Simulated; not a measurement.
# Electron bands of CsSnBr₃ by PBEsol and LDA

CsSnBr₃, cubic, space group Pm3̄m (No. 221), a = 5.839 Å. The same cell and path were run with PBEsol and LDA. Each set has its zero at its own valence-band top.

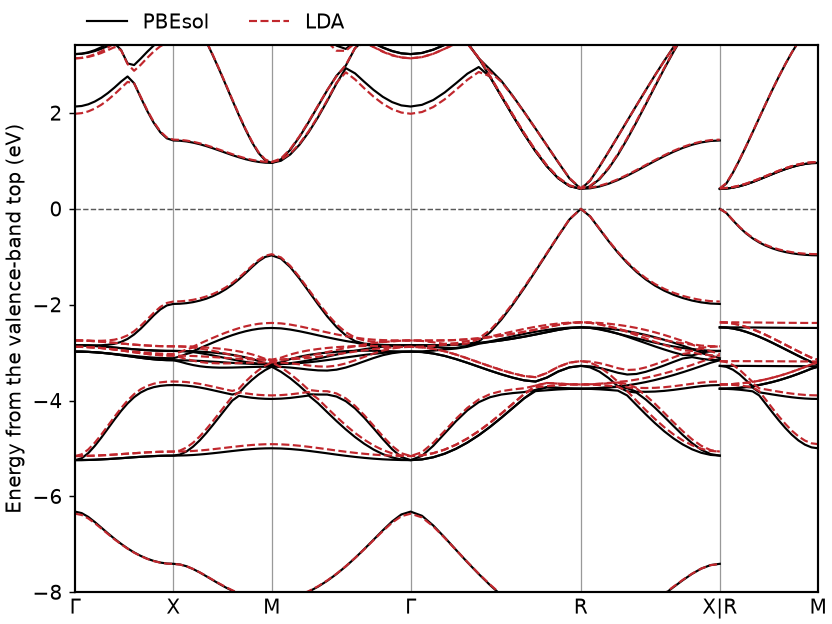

| functional | gap on the path (eV) | smallest vertical gap (eV) | valence top | conduction bottom |
| --- | --- | --- | --- | --- |
| PBEsol | 0.42 | 0.42 | R | R |
| LDA | 0.43 | 0.43 | R | R |

The gaps agree to within 0.01 eV. Both band edges stay at the same points. No spin–orbit coupling is included, which for Sn changes the bands noticeably.

Values given without a source come from calculations.

What the underlying runs cost (SCF, bands and DOS, CsSnBr3, 5 atoms, k-mesh 4×4×4, cutoff 420 eV, dense mesh 8×8×8), all on 4 threads of Intel Xeon Platinum 8581C at 2.30GHz (Emerald Rapids), shared host:

| level | wall time |
| --- | --- |
| PBEsol | 5.1 s |
| LDA | 4.8 s |
